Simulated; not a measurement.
## Single-point calculation of LaRuSi

LaRuSi (6 atoms in the cell), computed with DFT PBE, scalar-relativistic, plane waves, PAW, no spin polarisation.

The structure derives from an entry of the Crystallography Open Database. Figures and captions count atoms from 1; the log counts them from 0 in places.

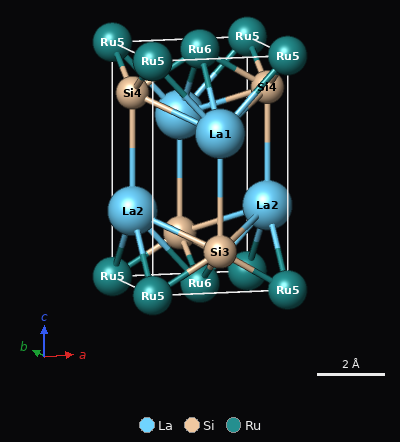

*The structure as given in the input (ball-and-stick view of the cell of the calculation, seen slightly off an axis; atoms are numbered from 1 in the order of the input). An atom can appear more than once, as a periodic image.*

The input
```yaml
crystal:
  lattice:
    - [4.22499032, 0.0, 0.0]
    - [0.0, 4.22499032, 0.0]
    - [0.0, 0.0, 7.10151543]
  atoms:
    - { symbol: La, position: [0.5, 0.0, 0.679] }
    - { symbol: La, position: [0.0, 0.5, 0.321] }
    - { symbol: Si, position: [0.5, 0.0, 0.175] }
    - { symbol: Si, position: [0.0, 0.5, 0.825] }
    - { symbol: Ru, position: [0.0, 0.0, 0.0] }
    - { symbol: Ru, position: [0.5, 0.5, 0.0] }
basis:
  ecutwfc: 420
kpoints:
  mp_grid: { grid: [4, 4, 4] }
hamiltonian:
  xc: pbe
scf:
  occupations: { method: gaussian, width: 0.1 }
output:
  forces: true
  stress: true
  eigenvalues: true
```

Machine: 8 threads of Arm Neoverse V1, 24 GiB of memory available, shared host.

Launched with:
```bash
dft run input.yaml --threads 8 --pin off --max-ram 14336MiB --backend cpu --events-out ev --progress --plain --runs-dir out
```

Output
```
Engine: dft, aarch64-unknown-linux-gnu
Pseudopotentials: kind: paw
Pseudopotential: La, paw, valence charge 11, recommended cutoff 420 eV (normal), La.paw
Pseudopotential: Si, paw, valence charge 4, recommended cutoff 420 eV (normal), Si.paw
Pseudopotential: Ru, paw, valence charge 16, recommended cutoff 420 eV (normal), Ru.paw
Functional definition: PBE
  parameter kappa = 0.804
  parameter beta = 0.06672455060314922
  exchange = pbe_x(kappa = kappa, mu = beta*pi^2/3)
  correlation = pbe_c(beta = beta)
Crystal: 6 atoms, lattice volume = 126.766 Å³
Basis set: ecut = 420 eV, 2451 PW (Γ), exchange–correlation on 60×60×96 points (8 copies of the dense FFT grid, shifted against one another)
Bands: 38, of which v1, the nominal top of the filled ones, is band 31 counted from 1 (30 counted from 0)
Symmetry: 16 space group operations
Space group: P4/nmm (ITA 129), of the structure as read, at distance tolerance 5.0e-5 Å
k-points: 18 of 64
Non-local potential: La, projectors of the file, l = 0: 3, l = 1: 2, l = 2: 2, l = 3: 3
Non-local potential: Si, projectors of the file, l = 0: 2, l = 1: 2, l = 2: 2
Non-local potential: Ru, projectors of the file, l = 0: 3, l = 1: 2, l = 2: 2, l = 3: 1
PAW form: soft (Blöchl's): semilocal exchange-correlation on the pseudo side does not see the compensation charge
PAW one-centre angular grid: La, 590 points (default); XC on 64 Gauss nodes
PAW one-centre angular grid: Si, 110 points (default); XC on 64 Gauss nodes
PAW one-centre angular grid: Ru, 590 points (default); XC on 64 Gauss nodes
Initial density: superposition of atomic densities (neutral atoms: chi_scale 0, normalization atom), corrected by the library's trained network
Initial wavefunctions: pseudopotential atomic-orbital guess
Functional: x = pbe(κ = 0.804, μ = 0.2195149727645171), c = pbe(β = 0.06672455060314922)
SCF iter   1: F=—  HF=-25533.839603 eV  |F-HF|=—  |Δ(HF+E_count)|=         —  Δρ=2.69e-3  dr2=8.37e-3  ethr=1.77e-3  ⟨swp⟩=5.9  Hψ=2649  notcnv=0
preconditioner: auto → Kerker (q_TF=auto, 2.422 Å⁻¹)  [metal: Δε(μ)=0.052 eV  Ē_g=8.143 eV  σ=0.100 eV  W_gap=0.28  n_scr=36 (ndim 8)  ℏωp=21.4 eV  f_vac=0.000  D(μ)=6.07/eV (n_scr^D=46)]
SCF iter   2: F=—  HF=-25533.842280 eV  |F-HF|=—  |Δ(HF+E_count)|=   2.68e-3  Δρ=1.42e-3  dr2=1.62e-3  ethr=1.35e-5  ⟨swp⟩=2.0  Hψ=1371  notcnv=0
SCF iter   3: F=—  HF=-25533.842695 eV  |F-HF|=—  |Δ(HF+E_count)|=   4.15e-4  Δρ=3.40e-4  dr2=1.77e-4  ethr=2.61e-6  ⟨swp⟩=2.0  Hψ=974  notcnv=0
SCF iter   4: F=—  HF=-25533.842720 eV  |F-HF|=—  |Δ(HF+E_count)|=   2.52e-5  Δρ=9.09e-5  dr2=2.10e-5  ethr=2.85e-7  ⟨swp⟩=3.0  Hψ=1072  notcnv=0
SCF iter   5: F=—  HF=-25533.842747 eV  |F-HF|=—  |Δ(HF+E_count)|=   2.67e-5  Δρ=2.32e-5  dr2=1.40e-6  ethr=3.39e-8  ⟨swp⟩=2.6  Hψ=1067  notcnv=0
SCF iter   6: F=—  HF=-25533.842747 eV  |F-HF|=—  |Δ(HF+E_count)|=   1.51e-7  Δρ=8.29e-6  dr2=3.99e-7  ethr=2.26e-9  ⟨swp⟩=2.4  Hψ=1060  notcnv=0
SCF iter   7: F=-25533.842747 eV  HF=-25533.842747 eV  |F-HF|=3.12e-8  |Δ(HF+E_count)|=   2.92e-8  Δρ=3.28e-6  dr2=4.33e-8  ethr=1.61e-10  ⟨swp⟩=11.1  Hψ=3185  notcnv=0
SCF 1 converged in 7 iterations: F = -25533.842747 eV  dr2 = 4.33e-8
  greatest PAW one-centre occupation: 0.998 electrons in one spin orbital (limit 2), on the Ru atom at site 5 (counted from 0), in its partial waves of l = 0
```

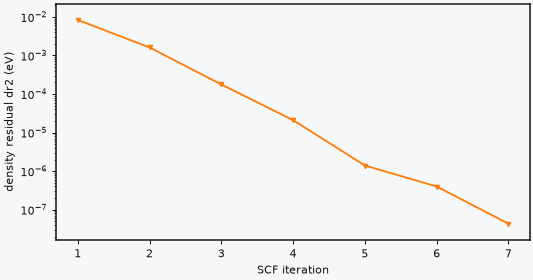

*Convergence of the self-consistent field: density residual dr2 against the SCF iteration.*

The residual falls at every step.

```
SCF converged after 7 iterations
Free energy (F): -25533.842747 eV
Harris-Foulkes:  -25533.842747 eV  (|F-HF|=3.12e-8)
Internal energy: -25533.812526 eV  (E = F + TS)
E sigma→0 (E₀):  -25533.827636 eV
Entropy (-TS):   -0.030221 eV (-5.037 meV/atom)
Fermi energy:    13.541973 eV
--- Per-component energies (eV) ---
  E_band       = -365.740259
  E_kinetic    = 1504.239235
  E_local      = -6172.921065  (includes V_loc(G=0)·N_el)
  E_nonlocal   = 929.882699
  E_hartree    = 2411.402898
  E_xc         = -774.217427
  E_vxc        = -872.498245  (∫ρ·V_xc dr)
  E_paw        = -18781.074941  (= ΣΔE_a)
  E_vpaw       = -577.255852  (= ΣTr[D̂ρ^β])
  E_aug_tail   = -0.000333  (compensation charges beyond the density's cutoff)
  E_ewald      = -4651.123593
  E_smearing   = -0.030221  (= −TS)
  E_closure    = 0.000000  (closes the sum)
  Σ components = -25533.842747   (vs F -25533.842747, Δ=0.00e0)
--- Forces (eV/Å), atoms counted from 1 ---
  atom   1  La     0.00000000     0.00000000     0.06911607
  atom   2  La     0.00000000     0.00000000    -0.06911607
  atom   3  Si     0.00000000     0.00000000    -0.47811295
  atom   4  Si     0.00000000     0.00000000     0.47811295
  atom   5  Ru     0.00000000     0.00000000    -0.00000000
  atom   6  Ru     0.00000000     0.00000000    -0.00000000
  max |Σ_I F_I| component: 3.47e-18 eV/Å
--- Stress (GPa, compression-positive) ---
        1.264956       0.000000       0.000000
        0.000000       1.264956       0.000000
        0.000000       0.000000      -0.617327
  P = ⅓ Tr σ = 0.6375 GPa (6.375 kbar)
--- Band table (eV; the first three rows and the last of 18) ---
  k-point 0: bands = ["-58.5468", "-58.5154", "-28.7155", "-28.7155", "-28.5327", "-28.5327", "-28.5079", "-28.4616", "-18.7864", "-18.6986", "-2.8141", "-2.5590", "-2.5590", "-2.3937", "-2.3517", "-2.3517", "4.5488", "5.5953", "9.0409", "9.8153", "9.8153", "9.9437", "9.9764", "11.0803", "11.6548", "11.6548", "13.2436", "13.2436", "13.3750", "13.4547", "13.9500", "14.0784", "14.3788", "14.8154", "15.3125", "15.3125", "15.5453", "15.5453"]
  k-point 1: bands = ["-58.5468", "-58.5154", "-28.7155", "-28.7155", "-28.5327", "-28.5327", "-28.5079", "-28.4616", "-18.7832", "-18.7019", "-2.7799", "-2.5657", "-2.5657", "-2.4414", "-2.3446", "-2.3446", "4.6931", "5.6062", "8.9366", "9.5691", "9.8203", "9.8203", "9.9450", "11.2073", "11.6307", "11.6307", "13.1585", "13.2350", "13.3114", "13.3114", "13.4640", "14.4904", "14.8154", "15.1485", "15.2204", "15.2204", "15.6089", "15.6089"]
  k-point 2: bands = ["-58.5468", "-58.5154", "-28.7156", "-28.7156", "-28.5326", "-28.5326", "-28.5079", "-28.4616", "-18.7797", "-18.7054", "-2.7327", "-2.5720", "-2.5720", "-2.5019", "-2.3379", "-2.3379", "4.8655", "5.5949", "8.9055", "9.1339", "9.8257", "9.8257", "9.9463", "11.3827", "11.6041", "11.6041", "12.6846", "13.1210", "13.4035", "13.4035", "13.4610", "14.8154", "14.8700", "15.0469", "15.0469", "15.5897", "15.7410", "15.7431"]
  k-point 17: bands = ["-58.5309", "-58.5309", "-28.7423", "-28.7423", "-28.5140", "-28.5140", "-28.4832", "-28.4832", "-18.7084", "-18.7084", "-2.8711", "-2.8711", "-2.5792", "-2.5792", "-2.5256", "-2.5256", "5.8622", "5.8622", "8.8660", "8.8660", "11.1902", "11.1902", "11.3319", "11.3319", "11.5237", "11.5237", "12.1291", "12.1291", "12.7701", "12.7701", "12.9610", "12.9610", "14.5339", "14.5339", "15.3069", "15.3069", "15.7791", "15.7791"]
```

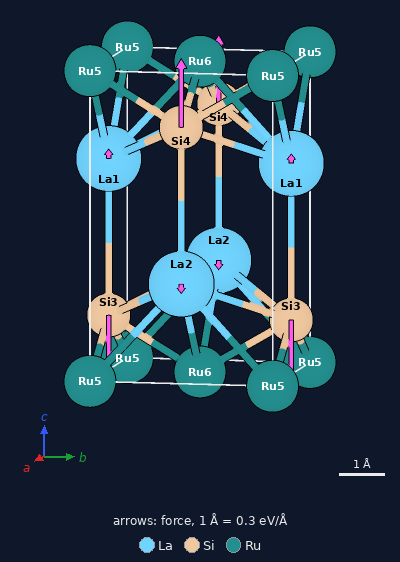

*Forces on the atoms as pink arrows (ball-and-stick view of the cell of the calculation, seen slightly off an axis; atoms are numbered from 1 in the order of the input).*

The largest act on Si3, Si4 (0.48 eV/Å). The geometry is not a stationary point of this energy.

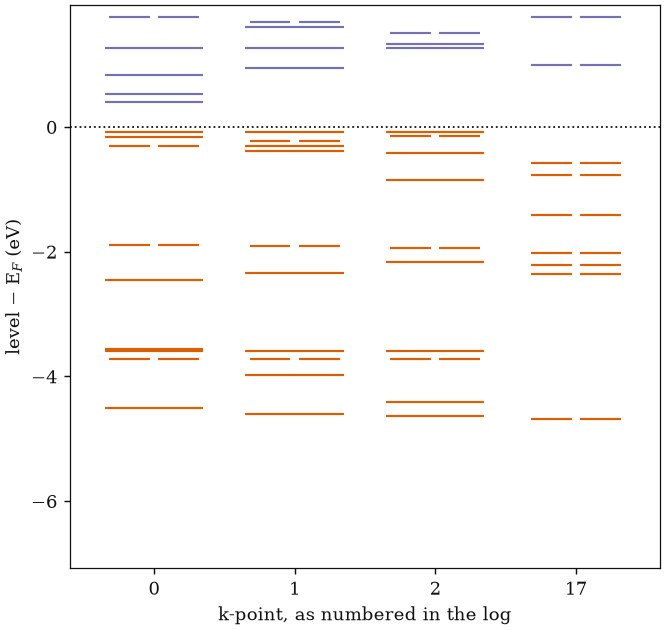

*Kohn–Sham levels near the Fermi level (dotted) at the few k-points that the log prints; levels within 0.02 eV of each other stand side by side.*

The system is metallic on the full mesh.

Results in brief

- outcome: converged
- space group (tolerance 0.01 Å): P4/nmm (129)
- electrons treated: 62
- free energy: −25533.8427 eV
- Fermi energy: 13.542 eV
- gap on the k-point mesh: none (metallic)
- pressure: 0.64 GPa
- largest force (length of the vector): 0.478 eV/Å
- wall time: 1.1 s (CPU time 6.9 s)
- peak memory: 0.62 GiB
